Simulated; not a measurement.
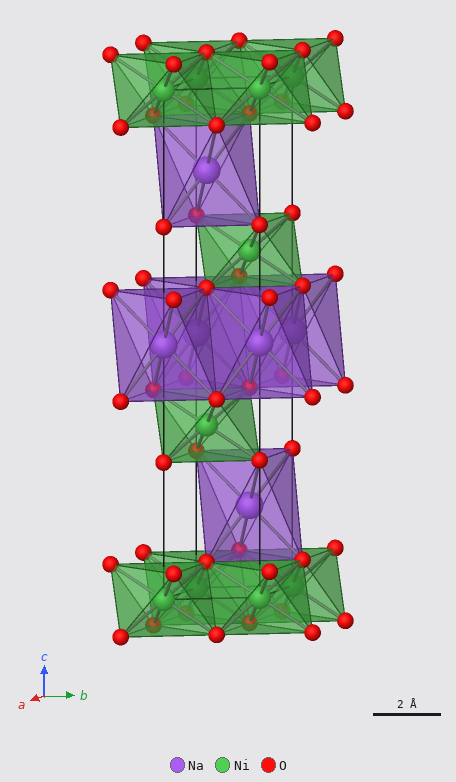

**Figure 1.** The structure as given in the input (polyhedral view of the cell 3 times as large as that of the calculation, set on its symmetry axes, seen slightly off an axis; polyhedra are completed across the faces of the cell).

## Single-point calculation of NaNiO2

NaNiO2 (R-3m, 4 atoms in the cell), computed with DFT, PBE, plane waves, PAW, Ueff = 6.2 eV on Ni d, spin-polarised.

The structure derives from a Materials Project entry.

### Input
```yaml
crystal:
  lattice:
    - [1.4725919176, 0.85020134, 5.1728483878]
    - [-1.4725919176, 0.85020134, 5.1728483878]
    - [0.0, -1.70040268, 5.1728483878]
  atoms:
    - { symbol: Na, position: [0.5, 0.5, 0.5] }
    - { symbol: Ni, position: [0.0, 0.0, 0.0], spin: 3.0 }
    - { symbol: O, position: [0.26896567, 0.26896567, 0.26896567] }
    - { symbol: O, position: [0.73103433, 0.73103433, 0.73103433] }
basis:
  ecutwfc: 300
  ecutrho_ratio: 4
kpoints:
  mp_grid: { grid: [5, 5, 5] }
hamiltonian:
  xc: pbe
  hubbard: { sites: [{ species: Ni, l: d, u_eff: 6.2 }] }
scf:
  occupations: { method: gaussian, width: 0.05 }
output:
  forces: true
  stress: true
  eigenvalues: true
  populations: true
  hubbard: { sites: [{ species: Ni, l: d }] }
magnetization:
  spin_polarized: true
```

Run on 2 threads of AMD EPYC (Zen 3), 189 GiB of memory available, shared host.

Command:
```bash
dft run input.yaml --threads 2 --pin off --max-ram 5120MiB --backend cpu --events-out ev --progress --plain --runs-dir out
```

### The program's output
```
Warning: basis.ecutwfc = 300 eV is below the records' recommended 420 eV, and the density's cutoff is lower with it unless basis.ecutrho_ratio is high enough to keep the records' density cutoff: compare with a run at a higher cutoff
Warning: basis.ecutrho_ratio = 4 (ecutrho = 1200 eV) is below the records' recommended 1680 eV
Warning: where an SCF of this run starts from atoms to list the orders of its open shells, Ni (site 1, from 0) starts with 2.00 μB on its 3d shell, in the place of the 3.00 μB that the deck gives it: its open shells can hold no more by Hund's first rule. To start from spheres of the given moment, type scf.initial_density.shell_occupations: []
basis.fft_grid_basis auto: the FFT boxes are laid along the combinations [[1, 0, -1], [0, 1, -1], [0, 0, 1]] of the cell's own vectors, 2.945, 2.945 and 5.445 Å long. The dense box has 18×18×32 points. Along the cell's own vectors, as sized, it would have 32×32×32, 3.16 times as many. Of the 12 symmetry operations that the crystal satisfies within crystal.symmetry.tolerance (time reversal apart; of a slab, those that keep its plane) the dense box along the cell's own vectors carries 12, and the one as laid loses 8 of those. basis.fft_grid_basis: typed keeps the cell's own vectors: state it where this run's energies or levels are differenced outside the engine with another run's, or held beside a run that keeps those vectors.
Na: projections on atomic orbitals take those of the free atom [He] 2s2 2p6 3s1, of charge +0.00 (hamiltonian.pseudopotentials.projection_atoms); the dataset's partial waves leave at most 1.8e-8 of an orbital's norm unspanned inside its sphere
Ni: projections on atomic orbitals take those of the free atom [Ne] 3s2 3p6 3d8 4s2, of charge +0.00 (hamiltonian.pseudopotentials.projection_atoms); the dataset's partial waves leave at most 1.6e-6 of an orbital's norm unspanned inside its sphere
O: projections on atomic orbitals take those of the free atom [He] 2s2 2p4, of charge +0.00 (hamiltonian.pseudopotentials.projection_atoms); the dataset's partial waves leave at most 1.9e-8 of an orbital's norm unspanned inside its sphere
Engine: dft, x86_64-unknown-linux-gnu
Pseudopotentials: kind: paw
Pseudopotential: Na, paw, valence charge 9, recommended cutoff 420 eV (normal), Na.paw
Pseudopotential: Ni, paw, valence charge 18, recommended cutoff 420 eV (normal), Ni.paw
Pseudopotential: O, paw, valence charge 6, recommended cutoff 420 eV (normal), O.paw
Functional definition: PBE
  parameter kappa = 0.804
  parameter beta = 0.06672455060314922
  exchange = pbe_x(kappa = kappa, mu = beta*pi^2/3)
  correlation = pbe_c(beta = beta)
Crystal: 4 atoms, lattice volume = 38.858 Å³
Basis set: ecut = 300 eV, 453 PW (Γ), FFT grids on a1−a3, a2−a3, a3, exchange–correlation on 36×36×64 points (8 copies of the dense FFT grid, shifted against one another)
Bands: 26, of which v1, the nominal top of the filled ones, is band 20 counted from 1 (19 counted from 0)
Symmetry: 12 space group operations
Space group: R-3m (ITA 166), of the structure as read, at distance tolerance 3.4e-5 Å
Magnetic group: BNS 166.97 (UNI 1327), of the structure as read, at distance tolerance 3.4e-5 Å
k-points: 19 of 125
Non-local potential: Na, projectors of the file, l = 0: 3, l = 1: 2, l = 2: 1
Non-local potential: Ni, projectors of the file, l = 0: 3, l = 1: 2, l = 2: 3, l = 3: 1
Non-local potential: O, projectors of the file, l = 0: 2, l = 1: 2, l = 2: 1
PAW form: soft (Blöchl's): semilocal exchange-correlation on the pseudo side does not see the compensation charge
PAW one-centre angular grid: Na, 110 points (default); XC on 64 Gauss nodes
PAW one-centre angular grid: Ni, 590 points (default); XC on 64 Gauss nodes
PAW one-centre angular grid: O, 110 points (default); XC on 64 Gauss nodes
Initial density: superposition of atomic densities (chi_scale 0.1, normalization cell, long waves kept (reshape's long-wave potential 0.11 eV rms))
Starting moments: Σ|m| = 3 μB on 1 of 4 sites
Initial wavefunctions: pseudopotential atomic-orbital guess
Functional: x = pbe(κ = 0.804, μ = 0.2195149727645171), c = pbe(β = 0.06672455060314922)
SCF iter   1: F=—  HF=-8456.847043 eV  |F-HF|=—  |Δ(HF+E_count)|=         —  Δρ=2.83e-1 (↑7.30e-2 ↓2.83e-1)  dr2=2.20e1  dr2_m=8.24e0  M=1.000 μB ∫|m|=1.033 μB  β_m=0.30  ethr=3.10e-3  ⟨swp⟩=5.3  Hψ=3685  notcnv=0
preconditioner: auto → Kerker (q_TF=auto, 2.730 Å⁻¹)  [metal: Δε(μ)=0.025 eV  Ē_g=19.168 eV  σ=0.050 eV  W_gap=0.28  n_scr=16 (ndim 8)  ℏωp=32.1 eV  f_vac=0.000  D(μ)=2.47/eV (n_scr^D=28)]
spin=Collinear: Kerker preconditioning applied to the charge; magnetization (m = ρ↑ − ρ↓) channel mixes plain (no charge-response kernel on spin).
SCF iter   2: F=—  HF=-8455.440831 eV  |F-HF|=—  |Δ(HF+E_count)|=    1.41e0  Δρ=6.40e-2 (↑6.40e-2 ↓4.62e-2)  dr2=1.45e0  dr2_m=5.69e-1  M=1.880 μB ∫|m|=1.896 μB  β_m=0.30  ethr=3.10e-3  ⟨swp⟩=2.9  Hψ=2280  notcnv=0  defer=73
SCF iter   3: F=—  HF=-8455.823045 eV  |F-HF|=—  |Δ(HF+E_count)|=   3.82e-1  Δρ=8.17e-2 (↑5.51e-2 ↓8.17e-2)  dr2=9.03e-1  dr2_m=1.39e0  M=1.069 μB ∫|m|=1.418 μB  β_m=0.30  ethr=3.10e-3  ⟨swp⟩=2.4  Hψ=1686  notcnv=0  defer=65
SCF iter   4: F=—  HF=-8456.311609 eV  |F-HF|=—  |Δ(HF+E_count)|=   4.89e-1  Δρ=5.65e-2 (↑5.65e-2 ↓3.03e-2)  dr2=1.12e0  dr2_m=4.24e-1  M=1.186 μB ∫|m|=1.591 μB  β_m=0.30  ethr=2.31e-3  ⟨swp⟩=2.1  Hψ=1995  notcnv=0  defer=70
SCF iter   5: F=—  HF=-8456.536943 eV  |F-HF|=—  |Δ(HF+E_count)|=   2.25e-1  Δρ=3.69e-2 (↑3.69e-2 ↓2.91e-2)  dr2=1.97e-1  dr2_m=3.59e-1  M=1.000 μB ∫|m|=1.585 μB  β_m=0.30  ethr=2.31e-3  ⟨swp⟩=2.1  Hψ=1277  notcnv=0  defer=70
SCF iter   6: F=—  HF=-8456.709176 eV  |F-HF|=—  |Δ(HF+E_count)|=   1.72e-1  Δρ=2.57e-2 (↑2.57e-2 ↓1.90e-2)  dr2=6.32e-2  dr2_m=1.69e-1  M=1.000 μB ∫|m|=1.612 μB  β_m=1.00  ethr=5.05e-4  ⟨swp⟩=2.0  Hψ=1347  notcnv=0  defer=69
SCF iter   7: F=—  HF=-8456.793119 eV  |F-HF|=—  |Δ(HF+E_count)|=   8.39e-2  Δρ=9.73e-3 (↑6.38e-3 ↓9.73e-3)  dr2=1.00e-1  dr2_m=1.67e-3  M=1.000 μB ∫|m|=1.665 μB  β_m=1.00  ethr=1.62e-4  ⟨swp⟩=2.1  Hψ=1780  notcnv=0  defer=69
SCF iter   8: F=—  HF=-8456.835803 eV  |F-HF|=—  |Δ(HF+E_count)|=   4.27e-2  Δρ=1.84e-3 (↑1.72e-3 ↓1.84e-3)  dr2=2.59e-3  dr2_m=1.95e-4  M=1.000 μB ∫|m|=1.678 μB  β_m=1.00  ethr=1.62e-4  ⟨swp⟩=2.1  Hψ=1367  notcnv=0  defer=69
SCF iter   9: F=—  HF=-8456.866349 eV  |F-HF|=—  |Δ(HF+E_count)|=   3.05e-2  Δρ=1.94e-3 (↑1.94e-3 ↓1.33e-3)  dr2=1.94e-3  dr2_m=1.58e-4  M=1.000 μB ∫|m|=1.692 μB  β_m=1.00  ethr=6.65e-6  ⟨swp⟩=2.1  Hψ=1849  notcnv=0  defer=68
SCF iter  10: F=—  HF=-8456.882808 eV  |F-HF|=—  |Δ(HF+E_count)|=   1.65e-2  Δρ=2.12e-3 (↑2.12e-3 ↓1.27e-3)  dr2=3.42e-3  dr2_m=1.02e-4  M=1.000 μB ∫|m|=1.704 μB  β_m=1.00  ethr=4.98e-6  ⟨swp⟩=2.1  Hψ=1786  notcnv=0  defer=68
SCF iter  11: F=—  HF=-8456.891237 eV  |F-HF|=—  |Δ(HF+E_count)|=   8.43e-3  Δρ=2.22e-3 (↑8.03e-4 ↓2.22e-3)  dr2=2.26e-3  dr2_m=2.20e-4  M=1.000 μB ∫|m|=1.721 μB  β_m=1.00  ethr=4.98e-6  ⟨swp⟩=2.0  Hψ=1604  notcnv=0  defer=68
SCF iter  12: F=—  HF=-8456.896237 eV  |F-HF|=—  |Δ(HF+E_count)|=   5.00e-3  Δρ=1.28e-3 (↑4.12e-4 ↓1.28e-3)  dr2=7.03e-4  dr2_m=9.64e-5  M=1.000 μB ∫|m|=1.733 μB  β_m=1.00  ethr=4.98e-6  ⟨swp⟩=2.1  Hψ=1114  notcnv=0  defer=68
SCF iter  13: F=—  HF=-8456.899014 eV  |F-HF|=—  |Δ(HF+E_count)|=   2.78e-3  Δρ=5.90e-4 (↑2.90e-4 ↓5.90e-4)  dr2=6.80e-5  dr2_m=5.95e-5  M=1.000 μB ∫|m|=1.742 μB  β_m=0.30  ethr=1.80e-6  ⟨swp⟩=2.0  Hψ=1155  notcnv=0  defer=68
Mixer restart at iter 13: flushing history
spin-set hold released at iteration 13 (site moments contracting): the magnetisation degrees of freedom join the quasi-Newton model from the next iteration; the mixer history was flushed
SCF iter  14: F=—  HF=-8456.900641 eV  |F-HF|=—  |Δ(HF+E_count)|=   1.63e-3  Δρ=8.85e-4 (↑3.60e-4 ↓8.85e-4)  dr2=1.45e-4  dr2_m=1.30e-4  M=1.000 μB ∫|m|=1.749 μB  β_m=0.63  ethr=1.74e-7  ⟨swp⟩=2.4  Hψ=1435  notcnv=0  defer=68
SCF iter  15: F=—  HF=-8456.902993 eV  |F-HF|=—  |Δ(HF+E_count)|=   2.35e-3  Δρ=1.10e-3 (↑1.10e-3 ↓4.47e-4)  dr2=1.33e-4  dr2_m=1.81e-4  M=1.000 μB ∫|m|=1.775 μB  β_m=0.79  ethr=1.74e-7  ⟨swp⟩=2.1  Hψ=1681  notcnv=0  defer=68
SCF iter  16: F=—  HF=-8456.903119 eV  |F-HF|=—  |Δ(HF+E_count)|=   1.25e-4  Δρ=9.32e-4 (↑1.88e-4 ↓9.32e-4)  dr2=3.53e-4  dr2_m=6.14e-5  M=1.000 μB ∫|m|=1.781 μB  β_m=0.84  ethr=1.74e-7  ⟨swp⟩=2.0  Hψ=1932  notcnv=0  defer=68
SCF iter  17: F=—  HF=-8456.903122 eV  |F-HF|=—  |Δ(HF+E_count)|=   2.78e-6  Δρ=1.51e-4 (↑1.48e-4 ↓1.51e-4)  dr2=1.50e-5  dr2_m=1.78e-6  M=1.000 μB ∫|m|=1.787 μB  β_m=0.92  ethr=1.74e-7  ⟨swp⟩=2.0  Hψ=1677  notcnv=0  defer=68
SCF iter  18: F=—  HF=-8456.903123 eV  |F-HF|=—  |Δ(HF+E_count)|=   1.53e-6  Δρ=7.29e-5 (↑3.90e-5 ↓7.29e-5)  dr2=2.77e-6  dr2_m=6.41e-7  M=1.000 μB ∫|m|=1.788 μB  β_m=0.96  ethr=3.85e-8  ⟨swp⟩=2.0  Hψ=1589  notcnv=0  defer=68
SCF iter  19: F=—  HF=-8456.903125 eV  |F-HF|=—  |Δ(HF+E_count)|=   1.67e-6  Δρ=4.12e-5 (↑3.13e-5 ↓4.12e-5)  dr2=1.36e-6  dr2_m=1.04e-7  M=1.000 μB ∫|m|=1.788 μB  β_m=0.98  ethr=7.11e-9  ⟨swp⟩=2.0  Hψ=1361  notcnv=0  defer=68
SCF iter  20: F=—  HF=-8456.903125 eV  |F-HF|=—  |Δ(HF+E_count)|=   3.14e-7  Δρ=1.37e-5 (↑1.37e-5 ↓1.11e-5)  dr2=1.48e-7  dr2_m=3.80e-9  M=1.000 μB ∫|m|=1.788 μB  β_m=0.99  ethr=3.50e-9  ⟨swp⟩=2.1  Hψ=1282  notcnv=0  defer=68
SCF iter  21: F=-8456.903125 eV  HF=-8456.903125 eV  |F-HF|=1.47e-8  |Δ(HF+E_count)|=   1.11e-8  Δρ=4.35e-6 (↑3.91e-6 ↓4.35e-6)  dr2=1.95e-8  dr2_m=1.63e-10  M=1.000 μB ∫|m|=1.788 μB  ethr=2.56e-10  ⟨swp⟩=8.1  Hψ=3737  notcnv=0
SCF 1 converged in 21 iterations: F = -8456.903125 eV  dr2 = 1.95e-8
  greatest PAW one-centre occupation: 1.003 electrons in one spin orbital (limit 2), on the Na atom at site 0 (counted from 0), in its partial waves of l = 1
Symmetry: 4 space group operations
k-points: 39 of 125
Initial density: read from a saved state, or passed on in memory by an earlier SCF of this step, an earlier step, the calling program or the single point that the run made first
Starting moments: Σ|m| = 3 μB on 1 of 4 sites; this step starts from the density that it was given
Initial wavefunctions: those read from a saved state, or passed on in memory by an earlier step or the calling program
iter 1 solved again at ethr=5.00e-11 eV; its pass at ethr=2.56e-6 eV (dr2=1.95e-8 eV) is discarded
SCF iter   1: F=—  HF=-8456.903125 eV  |F-HF|=—  |Δ(HF+E_count)|=         —  Δρ=4.35e-6 (↑3.90e-6 ↓4.35e-6)  dr2=1.95e-8  dr2_m=1.64e-10  M=1.000 μB ∫|m|=1.788 μB  ethr=5.00e-11  ⟨swp⟩=1.0  Hψ=9883  notcnv=0
preconditioner: auto → Kerker (q_TF=auto, 2.730 Å⁻¹)  [metal: Δε(μ)=0.015 eV  Ē_g=18.753 eV  σ=0.050 eV  W_gap=0.16  n_scr=16 (ndim 8)  ℏωp=32.1 eV  f_vac=0.063  D(μ)=4.45/eV (n_scr^D=60)]
spin=Collinear: Kerker preconditioning applied to the charge; magnetization (m = ρ↑ − ρ↓) channel mixes plain (no charge-response kernel on spin).
SCF iter   2: F=—  HF=-8456.903123 eV  |F-HF|=—  |Δ(HF+E_count)|=   1.89e-6  Δρ=3.74e-4 (↑3.74e-4 ↓2.66e-4)  dr2=9.48e-5  dr2_m=5.54e-6  M=1.000 μB ∫|m|=1.787 μB  ethr=2.56e-6  ⟨swp⟩=1.0  Hψ=7103  notcnv=0
SCF iter   3: F=—  HF=-8456.903125 eV  |F-HF|=—  |Δ(HF+E_count)|=   1.84e-6  Δρ=2.94e-5 (↑2.94e-5 ↓2.49e-5)  dr2=8.08e-7  dr2_m=4.43e-8  M=1.000 μB ∫|m|=1.788 μB  ethr=3.16e-7  ⟨swp⟩=1.0  Hψ=4368  notcnv=0
SCF iter   4: F=-8456.903125 eV  HF=-8456.903125 eV  |F-HF|=2.49e-9  |Δ(HF+E_count)|=   4.87e-8  Δρ=2.01e-6 (↑2.01e-6 ↓1.82e-6)  dr2=2.91e-9  dr2_m=2.75e-10  M=1.000 μB ∫|m|=1.788 μB  ethr=2.56e-10  ⟨swp⟩=1.0  Hψ=4368  notcnv=0
an SCF along what the orbitals of the run's state read of its open shells (or to have them read: on a GPU, or by another smearing), with 8 of the crystal's symmetry operations given up (39 k-points in place of 19), reached no lower state that the run goes on to. This is no proof of a minimum
SCF converged after 21 iterations
Magnetization: 1.0000 μB (20.0000 up, 19.0000 down)
Absolute magnetization: 1.7867 μB (∫|ρ↑−ρ↓|, with the PAW one-centre terms)
Spin contamination: 0.3271 ħ² per cell (⟨S²⟩ above its minimum at these occupations)
Per-site moments (μB) at R_I (Å): [(0.004369418968452747, 0.9595947153858314), (1.317135764638627, 0.8134888520792085), (-0.1748772549874247, 0.8134888520792088), (-0.1748772549874244, 0.8134888520792085)]
Free energy (F): -8456.903125 eV
Harris-Foulkes:  -8456.903125 eV  (|F-HF|=1.47e-8)
Internal energy: -8456.897562 eV  (E = F + TS)
E sigma→0 (E₀):  -8456.900343 eV
Entropy (-TS):   -0.005563 eV (-1.391 meV/atom)
Fermi energy:    9.308738 eV
--- Per-component energies (eV) ---
  E_band       = -595.980756
  E_kinetic    = 756.671951
  E_local      = -6227.176609  (includes V_loc(G=0)·N_el)
  E_nonlocal   = 849.834251
  E_hartree    = 2519.295514
  E_xc         = -273.013572
  E_vxc        = -349.911560  (∫ρ·V_xc dr)
  E_hubbard    = 1.712966  (on-site DFT+U / exact-exchange correction)
  E_vhub       = -22.082806  (the Hubbard potential's part of the band-sum identity)
  E_paw        = -2210.893368  (= ΣΔE_a)
  E_vpaw       = -641.914157  (= ΣTr[D̂ρ^β])
  E_aug_tail   = 0.018238  (compensation charges beyond the density's cutoff)
  E_ewald      = -3873.346932
  E_smearing   = -0.005563  (= −TS)
  E_closure    = -0.000000  (closes the sum)
  Σ components = -8456.903125   (vs F -8456.903125, Δ=0.00e0)
--- Forces (eV/Å), atoms counted from 1 ---
  atom   1  Na     0.00000000     0.00000000     0.00000000
  atom   2  Ni     0.00000000     0.00000000    -0.00000000
  atom   3  O      0.00000000     0.00000000    -0.65788678
  atom   4  O     -0.00000000    -0.00000000     0.65788678
  max |Σ_I F_I| component: 1.05e-29 eV/Å
--- Stress (GPa, compression-positive) ---
       12.552367      -0.000000      -0.000000
       -0.000000      12.552367      -0.000000
       -0.000000      -0.000000      10.440427
  P = ⅓ Tr σ = 11.8484 GPa (118.484 kbar)
--- Band table (eV; the first three rows and the last of 38) ---
  k-point 0 ↑: bands = ["-94.8536", "-55.2333", "-55.2333", "-55.0502", "-40.7283", "-12.7353", "-12.5484", "-12.5484", "-9.2748", "-7.4717", "2.5867", "2.6939", "2.6939", "4.4986", "4.4986", "6.7313", "8.2112", "8.4054", "8.4054", "9.9816", "9.9816", "13.8467", "17.8351", "19.9650", "26.5786", "26.5786"]
  k-point 1 ↑: bands = ["-94.8526", "-55.2461", "-55.2387", "-55.0464", "-40.7181", "-12.6915", "-12.6663", "-12.5711", "-8.8589", "-7.5627", "2.7368", "2.9237", "3.1190", "4.1158", "4.3947", "6.3696", "7.4923", "8.1196", "8.3684", "8.8263", "9.8266", "15.4740", "19.0843", "20.5295", "23.7735", "24.5163"]
  k-point 2 ↑: bands = ["-94.8516", "-55.2631", "-55.2435", "-55.0446", "-40.7013", "-12.8443", "-12.6157", "-12.6055", "-8.0953", "-7.7217", "2.6077", "3.1148", "3.5901", "4.2088", "4.6746", "5.7515", "6.2432", "7.1798", "7.2643", "9.0274", "9.8598", "18.0473", "19.4218", "21.0335", "21.2788", "23.9715"]
  k-point 18 ↓: bands = ["-93.1008", "-53.4904", "-53.4813", "-53.4403", "-40.7132", "-12.7109", "-12.6599", "-12.5661", "-8.9390", "-7.8990", "3.6468", "3.9686", "4.8930", "5.8002", "6.4102", "6.6659", "7.6628", "7.8942", "8.0094", "12.4012", "12.9926", "16.6145", "17.9501", "21.0533", "23.3797", "24.7785"]
Occupation matrices written to [file]
--- Löwdin populations: 4 sites ---
  site symbol       q [e]    m [muB]
     0     Na      8.2714     0.0162
     1     Ni     16.7763     1.3302
     2      O      6.9076    -0.1800
     3      O      6.9076    -0.1800
  spilling = 0.003518 (of n_electrons = 39.000000)
--- Occupation matrices: 1 shell (run DFT+U table (all-electron-ortho-atomic); ε = 2.34e-3) ---
  Ni1 d_3D: site group D3d (-3m)
  Ni1 d_3D up     Tr n = 4.7860  λ = 0.900 0.900 0.995 0.995 0.995  [2× xz 0.33 Eg(1.00) | 3× z2 0.33 Eg(0.67)]
  Ni1 d_3D dn     Tr n = 3.4426  λ = 0.226 0.226 0.996 0.997 0.997  [2× xz 0.31 Eg(1.00) | 3× z2 0.33 Eg(0.67)]
  Tr n, λ and their labels are of the run-group-symmetrised matrices; stabiliser: 12 of 24 elements of G0×{1,Θ} (closed), max defect 3.8e-15 at τ = 5.0e-4
```

### File populations.tsv
```
# site	symbol	l	j	q_up	q_dn
# orbitals = lowdin
# n_electrons = 39.000000
# spilling = 0.003518
# projection_atom_Na: [He] 2s2 2p6 3s1
# projection_atom_Ni: [Ne] 3s2 3p6 3d8 4s2
# projection_atom_O: [He] 2s2 2p4
0	Na	0_2S	-	0.988830	0.988677
0	Na	0_3S	-	0.157552	0.141461
0	Na	1_2P	-	2.997390	2.997471
1	Ni	0_3S	-	0.997189	0.997296
1	Ni	0_4S	-	0.249355	0.236320
1	Ni	1_3P	-	2.998949	2.998965
1	Ni	2_3D	-	4.807781	3.490448
2	O	0_2S	-	0.933521	0.914601
2	O	1_2P	-	2.430240	2.629202
3	O	0_2S	-	0.933521	0.914601
3	O	1_2P	-	2.430240	2.629202
```

### Results in brief

- outcome: converged
- space group (tolerance 0.01 Å): R-3m (166)
- electrons treated: 39
- free energy: −8456.9031 eV
- Fermi energy: 9.309 eV
- gap on the k-point mesh: none (metallic)
- net moment of the cell: 1.00 μB
- integrated absolute moment: 1.79 μB
- pressure: 11.85 GPa
- largest force (length of the vector): 0.658 eV/Å
- wall time: 21 s (CPU time 38 s)
- peak memory: 0.49 GiB

### Remarks

Settings chosen away from the usual ones: coarse mesh, to find the state of the open shells. These settings are looser than, or depart from, a standard set-up, so the numbers are not reference values for this system. The k-point mesh is coarse (a preliminary or cheap run), so energies and forces are approximate. Warnings of the run: the cutoff is below the recommended one.
